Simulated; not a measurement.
# Lu on the Li site in LiF: how the atoms around it move

Lu on the Li site in LiF, a crystal with space group Fm3̄m: neutral, in a supercell of 54 atoms. The atoms were relaxed with PBEsol.

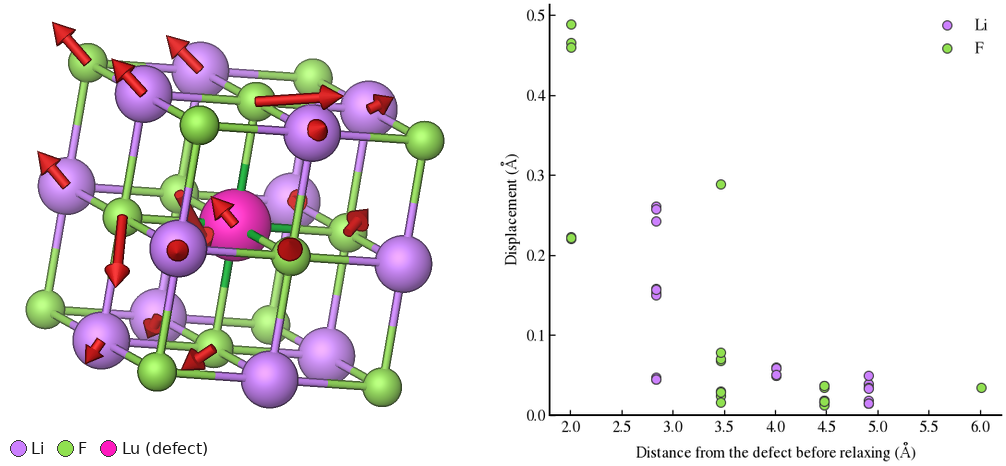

Left: the surroundings of the defect before relaxing, with arrows 3 times as long as the displacements. Right: how far each other atom moves.

The nearest neighbours of the Lu atom are six F. Their distance from it grows from 2.00 to 2.19 Å on average. They don't all do so alike: afterwards they lie between 2.11 and 2.28 Å away. Most of their motion is sideways. Lu itself leaves the site's centre by 0.20 Å. The largest displacement of another atom is 0.49 Å; beyond 4.2 Å, half the shortest distance between a defect and its periodic image, no atom moves by more than 0.05 Å.

Measured cost: 94 s on 4 threads of Arm Neoverse V1, shared host (relaxation of atoms, PBEsol, Li26LuF27, 54 atoms, k-mesh 1×1×1, cutoff 420 eV).
